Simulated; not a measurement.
# BaF₂: vibrational heat capacity

Frankdicksonite (BaF₂), cubic, space group Fm3̄m (No. 225); a = 6.044 Å. The phonons behind the curve were computed with LDA by density-functional perturbation theory on 4 × 4 × 4 wavevectors (a plane-wave cutoff of 420 eV and 8 × 8 × 8 k-points), at the computed lattice constants.

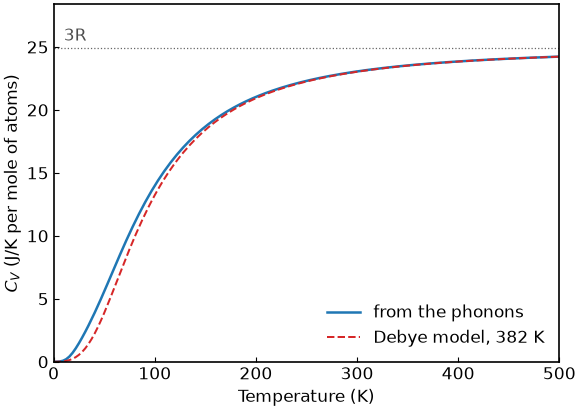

At 300 K the heat capacity is 23.1 J/K per mole of atoms, 92 % of the classical 3R = 24.9. Half of 3R is reached at 89 K and 90 % at 258 K. The highest phonon frequency is 353 cm⁻¹, which corresponds to 508 K: far below that temperature the stiffest modes are hardly excited. The dashed line is a Debye model with 382 K, taken from the second moment of the spectrum. It departs most near 47 K, where it is 1.7 J/K lower than the sum over the computed modes. The calculation is harmonic and at constant volume, so a measured heat capacity at constant pressure lies somewhat higher at high temperature.

The run (DFPT phonons, LDA, BaF2, 3 atoms, k-mesh 8×8×8, cutoff 420 eV, q-mesh 4×4×4) took 3.5 min on 4 threads of Arm Neoverse N1, shared host.
